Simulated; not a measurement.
**Single-point calculation of LaGe$_{3}$Ru**

- system: LaGe$_{3}$Ru (I4mm, 5 atoms in the cell)
- method: DFT, PBEsol, plane waves, PAW, Ueff = 6 eV on Ru d, no spin polarisation

The structure derives from a Materials Project entry. Figures and captions count atoms from 1; the log counts them from 0 in places.

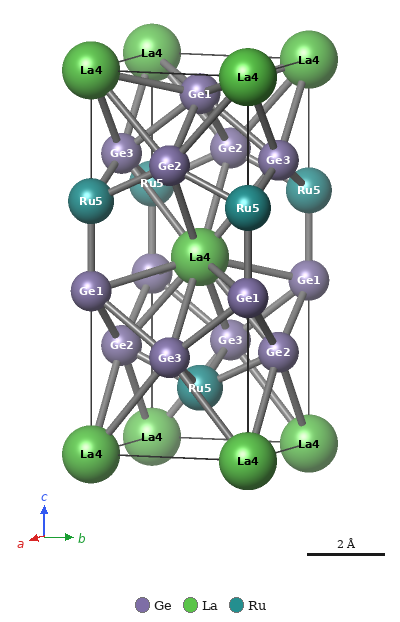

*The input geometry (ball-and-stick view of the cell 2 times as large as that of the calculation, set on its symmetry axes, seen slightly off an axis; atoms are numbered from 1 in the order of the input). An atom can appear more than once, as a periodic image.*

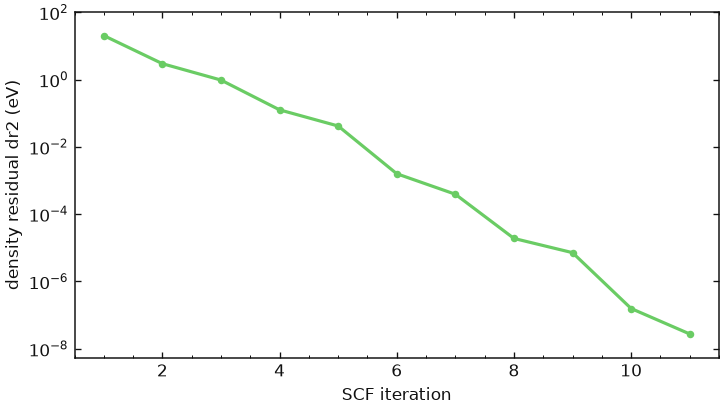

*Convergence of the self-consistent field: density residual dr2 against the SCF iteration.*

The residual falls at every step.

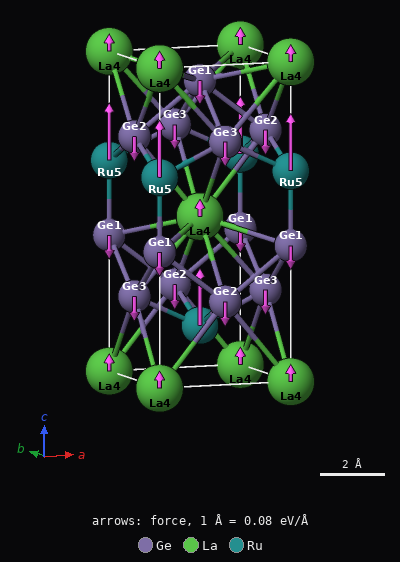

*Forces on the atoms as pink arrows (ball-and-stick view of the cell 2 times as large as that of the calculation, set on its symmetry axes, seen slightly off an axis; atoms are numbered from 1 in the order of the input).*

The largest act on Ru5 (0.15 eV/Å); all 3 Ge atoms (0.06 eV/Å); La4 (0.05 eV/Å). The geometry is not a stationary point of this energy.

The input that produced these results follows, with the program's output.

### Input
```yaml
crystal:
  lattice:
    - [-2.1966393346, 2.1966393346, 5.0442449095]
    - [2.1966393346, -2.1966393346, 5.0442449095]
    - [2.1966393346, 2.1966393346, -5.0442449095]
  atoms:
    - { symbol: Ge, position: [0.4243694091, 0.4243694091, 0.0] }
    - { symbol: Ge, position: [0.2596414096, 0.7596414096, 0.5] }
    - { symbol: Ge, position: [0.7596414096, 0.2596414096, 0.5] }
    - { symbol: La, position: [0.9989543611, 0.9989543611, 0.0] }
    - { symbol: Ru, position: [0.6583924206, 0.6583924206, 0.0] }
basis:
  ecutwfc: 420
kpoints:
  mp_grid: { grid: [10, 10, 10], shift: [0.5, 0.5, 0.5] }
hamiltonian:
  xc: pbesol
  hubbard: { sites: [{ species: Ru, l: d, u_eff: 6.0 }], double_counting: fll }
scf:
  occupations: { method: gaussian, width: 0.05 }
output:
  forces: true
  eigenvalues: true
  stress: true
```

Command:
```bash
dft run input.yaml --threads 8 --pin off --max-ram 14336MiB --backend cpu --events-out ev --progress --plain --runs-dir out
```

### The program's output
```
Ge: projections on atomic orbitals take those of the free atom [Ar] 3d10 4s2 4p2, of charge +0.00 (hamiltonian.pseudopotentials.projection_atoms); the dataset's partial waves leave at most 1.2e-6 of an orbital's norm unspanned inside its sphere
La: projections on atomic orbitals take those of the free atom [Kr 4d10] 4f0 5s2 5p6 5d1 6s2, of charge +0.00 (hamiltonian.pseudopotentials.projection_atoms); the dataset's partial waves leave at most 1.9e-5 of an orbital's norm unspanned inside its sphere
Ru: projections on atomic orbitals take those of the free atom [Ar 3d10] 4s2 4p6 4d7 5s1, of charge +0.00 (hamiltonian.pseudopotentials.projection_atoms); the dataset's partial waves leave at most 8.1e-6 of an orbital's norm unspanned inside its sphere
Engine: dft, x86_64-unknown-linux-gnu
Pseudopotentials: kind: paw
Pseudopotential: Ge, paw, valence charge 14, recommended cutoff 420 eV (normal), Ge.paw
Pseudopotential: La, paw, valence charge 11, recommended cutoff 420 eV (normal), La.paw
Pseudopotential: Ru, paw, valence charge 16, recommended cutoff 420 eV (normal), Ru.paw
Functional definition: PBEsol
  exchange = pbesol_x
  correlation = pbesol_c
Crystal: 5 atoms, lattice volume = 97.358 Å³
Basis set: ecut = 420 eV, 1929 PW (Γ), exchange–correlation on 80×80×80 points (8 copies of the dense FFT grid, shifted against one another)
Bands: 42, of which v1, the nominal top of the filled ones, is band 35 counted from 1 (34 counted from 0)
Symmetry: 8 space group operations
Space group: I4mm (ITA 107), of the structure as read, at distance tolerance 4.6e-5 Å
k-points: 99 of 1000 (time reversal used)
Non-local potential: Ge, projectors of the file, l = 0: 2, l = 1: 2, l = 2: 3, l = 3: 1
Non-local potential: La, projectors of the file, l = 0: 3, l = 1: 2, l = 2: 2, l = 3: 3
Non-local potential: Ru, projectors of the file, l = 0: 3, l = 1: 2, l = 2: 2, l = 3: 1
PAW form: soft (Blöchl's): semilocal exchange-correlation on the pseudo side does not see the compensation charge
PAW frozen core: Ge, regenerated for the run's functional, and the local potential with it (the file was generated under x = pbe(κ = 0.804, μ = 0.2195149727645171), c = pbe(β = 0.06672455060314922))
PAW frozen core: La, regenerated for the run's functional, and the local potential with it (the file was generated under x = pbe(κ = 0.804, μ = 0.2195149727645171), c = pbe(β = 0.06672455060314922))
PAW frozen core: Ru, regenerated for the run's functional, and the local potential with it (the file was generated under x = pbe(κ = 0.804, μ = 0.2195149727645171), c = pbe(β = 0.06672455060314922))
PAW one-centre angular grid: Ge, 590 points (default); XC on 64 Gauss nodes
PAW one-centre angular grid: La, 590 points (default); XC on 64 Gauss nodes
PAW one-centre angular grid: Ru, 590 points (default); XC on 64 Gauss nodes
Initial density: superposition of atomic densities (chi_scale 0.1, normalization cell, long waves kept (reshape's long-wave potential 0.00 eV rms))
Initial wavefunctions: pseudopotential atomic-orbital guess
Functional: x = pbesol(κ = 0.804, μ = 0.12345679012345678), c = pbesol(β = 0.046)
SCF iter   1: F=—  HF=-24738.609409 eV  |F-HF|=—  |Δ(HF+E_count)|=         —  Δρ=1.00e-1  dr2=2.03e1  ethr=3.10e-3  ⟨swp⟩=5.9  Hψ=13120  notcnv=0
preconditioner: auto → Kerker (q_TF=auto, 2.576 Å⁻¹)  [metal: Δε(μ)=0.004 eV  Ē_g=15.450 eV  σ=0.050 eV  W_gap=0.04  n_scr=32 (ndim 8)  ℏωp=28.9 eV  f_vac=0.000  D(μ)=3.94/eV (n_scr^D=32)]
SCF iter   2: F=—  HF=-24736.492261 eV  |F-HF|=—  |Δ(HF+E_count)|=    2.12e0  Δρ=4.06e-2  dr2=2.97e0  ethr=3.10e-3  ⟨swp⟩=4.4  Hψ=9843  notcnv=0  defer=246
SCF iter   3: F=—  HF=-24736.434795 eV  |F-HF|=—  |Δ(HF+E_count)|=   5.75e-2  Δρ=2.24e-2  dr2=9.68e-1  ethr=3.10e-3  ⟨swp⟩=3.1  Hψ=5427  notcnv=0  defer=257
SCF iter   4: F=—  HF=-24736.331744 eV  |F-HF|=—  |Δ(HF+E_count)|=   1.03e-1  Δρ=8.51e-3  dr2=1.26e-1  ethr=1.40e-3  ⟨swp⟩=3.8  Hψ=8065  notcnv=0  defer=217
SCF iter   5: F=—  HF=-24736.318141 eV  |F-HF|=—  |Δ(HF+E_count)|=   1.36e-2  Δρ=4.85e-3  dr2=4.17e-2  ethr=1.82e-4  ⟨swp⟩=3.7  Hψ=6932  notcnv=0  defer=213
SCF iter   6: F=—  HF=-24736.313698 eV  |F-HF|=—  |Δ(HF+E_count)|=   4.44e-3  Δρ=1.02e-3  dr2=1.59e-3  ethr=6.04e-5  ⟨swp⟩=4.0  Hψ=8077  notcnv=0  defer=213
SCF iter   7: F=—  HF=-24736.312874 eV  |F-HF|=—  |Δ(HF+E_count)|=   8.24e-4  Δρ=4.37e-4  dr2=3.91e-4  ethr=2.31e-6  ⟨swp⟩=2.0  Hψ=7103  notcnv=0  defer=213
SCF iter   8: F=—  HF=-24736.312769 eV  |F-HF|=—  |Δ(HF+E_count)|=   1.05e-4  Δρ=1.30e-4  dr2=1.90e-5  ethr=5.67e-7  ⟨swp⟩=2.0  Hψ=6879  notcnv=0  defer=213
SCF iter   9: F=—  HF=-24736.312769 eV  |F-HF|=—  |Δ(HF+E_count)|=   3.78e-7  Δρ=6.41e-5  dr2=7.17e-6  ethr=2.76e-8  ⟨swp⟩=2.0  Hψ=7521  notcnv=0  defer=213
SCF iter  10: F=—  HF=-24736.312768 eV  |F-HF|=—  |Δ(HF+E_count)|=   9.31e-7  Δρ=1.03e-5  dr2=1.57e-7  ethr=1.04e-8  ⟨swp⟩=2.1  Hψ=6377  notcnv=0  defer=213
SCF iter  11: F=-24736.312768 eV  HF=-24736.312768 eV  |F-HF|=4.90e-8  |Δ(HF+E_count)|=   2.54e-8  Δρ=4.65e-6  dr2=2.75e-8  ethr=1.45e-10  ⟨swp⟩=10.5  Hψ=20010  notcnv=0
SCF 1 converged in 11 iterations: F = -24736.312768 eV  dr2 = 2.75e-8
  greatest PAW one-centre occupation: 1.000 electrons in one spin orbital (limit 2), on the Ru atom at site 4 (counted from 0), in its partial waves of l = 0
SCF converged after 11 iterations
Free energy (F): -24736.312768 eV
Harris-Foulkes:  -24736.312768 eV  (|F-HF|=4.90e-8)
Internal energy: -24736.310473 eV  (E = F + TS)
E sigma→0 (E₀):  -24736.311621 eV
Entropy (-TS):   -0.002295 eV (-0.459 meV/atom)
Fermi energy:    13.438569 eV
--- Per-component energies (eV) ---
  E_band       = -435.998326
  E_kinetic    = 1050.862604
  E_local      = -9057.819244  (includes V_loc(G=0)·N_el)
  E_nonlocal   = 1704.992548
  E_hartree    = 3845.888015
  E_xc         = -556.526438
  E_vxc        = -585.116591  (∫ρ·V_xc dr)
  E_hubbard    = 5.043097  (on-site DFT+U / exact-exchange correction)
  E_vhub       = -13.344142  (the Hubbard potential's part of the band-sum identity)
  E_paw        = -14666.325405  (= ΣΔE_a)
  E_vpaw       = -1227.356962  (= ΣTr[D̂ρ^β])
  E_aug_tail   = 0.000621  (compensation charges beyond the density's cutoff)
  E_ewald      = -7065.602885
  E_core_change = 3.176614  (= ΣΔE_core)
  E_smearing   = -0.002295  (= −TS)
  E_closure    = -0.000000  (closes the sum)
  Σ components = -24736.312768   (vs F -24736.312768, Δ=0.00e0)
--- Forces (eV/Å), atoms counted from 1 ---
  atom   1  Ge    -0.00000000    -0.00000000    -0.06262906
  atom   2  Ge    -0.00000000     0.00000000    -0.06497028
  atom   3  Ge     0.00000000    -0.00000000    -0.06497028
  atom   4  La     0.00000000     0.00000000     0.04580447
  atom   5  Ru     0.00000000     0.00000000     0.14670838
  max |Σ_I F_I| component: 5.68e-5 eV/Å
--- Stress (GPa, compression-positive) ---
       -0.927133      -0.000000      -0.000000
       -0.000000      -0.927133       0.000000
       -0.000000       0.000000      -0.983603
  P = ⅓ Tr σ = -0.9460 GPa (-9.460 kbar)
--- Band table (eV; the first three rows and the last of 99) ---
  k-point 0: bands = ["-56.8848", "-27.0644", "-27.0644", "-27.0442", "-18.8967", "-10.8273", "-10.8132", "-10.8122", "-10.8064", "-10.7898", "-10.7555", "-10.7507", "-10.7222", "-10.6924", "-10.6798", "-10.6766", "-10.6659", "-10.6625", "-10.6616", "-10.6325", "-2.7462", "-2.6087", "-2.5958", "2.1506", "6.3406", "6.4026", "8.9334", "9.2937", "10.6127", "10.7869", "11.2099", "11.4578", "12.5763", "12.6183", "13.2688", "13.8928", "15.4140", "15.5750", "15.6966", "15.7061", "15.7314", "15.8806"]
  k-point 1: bands = ["-56.8848", "-27.0654", "-27.0653", "-27.0436", "-18.8917", "-10.8269", "-10.8166", "-10.8005", "-10.7959", "-10.7953", "-10.7513", "-10.7446", "-10.7241", "-10.7070", "-10.6854", "-10.6771", "-10.6677", "-10.6630", "-10.6624", "-10.6360", "-2.7412", "-2.6737", "-2.6526", "2.6255", "5.8000", "6.3490", "8.7678", "9.6319", "10.3708", "10.7075", "11.2707", "11.7868", "12.1010", "12.7287", "13.1254", "13.8842", "15.4038", "15.6113", "15.6824", "15.7179", "15.7862", "15.8880"]
  k-point 2: bands = ["-56.8847", "-27.0667", "-27.0666", "-27.0428", "-18.8865", "-10.8235", "-10.8191", "-10.8038", "-10.7891", "-10.7848", "-10.7504", "-10.7302", "-10.7261", "-10.7246", "-10.6931", "-10.6802", "-10.6727", "-10.6646", "-10.6575", "-10.6395", "-2.7762", "-2.7221", "-2.6895", "3.2822", "5.3193", "6.0694", "8.8082", "9.8493", "10.0620", "10.4194", "11.0678", "12.0129", "12.0899", "12.3929", "12.7684", "14.8898", "15.3523", "15.5644", "15.7035", "15.7269", "15.8219", "15.8560"]
  k-point 98: bands = ["-56.8848", "-27.0644", "-27.0640", "-27.0445", "-18.8971", "-10.8295", "-10.8139", "-10.8108", "-10.8104", "-10.7875", "-10.7594", "-10.7517", "-10.7110", "-10.6895", "-10.6794", "-10.6756", "-10.6720", "-10.6630", "-10.6617", "-10.6315", "-2.8709", "-2.6098", "-2.5755", "2.7411", "5.5768", "6.3307", "9.3993", "9.6410", "9.6469", "10.7980", "11.2186", "11.4637", "12.2008", "14.1567", "14.5327", "14.8202", "14.9295", "15.3191", "15.6429", "15.7184", "15.8117", "15.8243"]
Occupation matrices written to [file]
```

### Summary

| quantity | value |
| --- | --- |
| outcome | converged |
| space group (tolerance 0.01 Å) | I4mm (107) |
| electrons treated | 69 |
| free energy | −24736.3128 eV |
| Fermi energy | 13.439 eV |
| gap on the k-point mesh | none (metallic) |
| pressure | −0.95 GPa |
| largest force (length of the vector) | 0.147 eV/Å |
| hardware | 8 threads of Intel Xeon (Granite Rapids), 32 GiB of memory available, shared host |
| wall time | 5.5 s (CPU time 38 s) |
| peak memory | 1.1 GiB |

### Remarks

Settings chosen away from the usual ones: hamiltonian.hubbard set to {"sites": [{"species": "Ru", "l": "d", "u_eff": 6.0}], "double_counting": "fll"}; kpoints.mp_grid.shift set to [0.5, 0.5, 0.5].
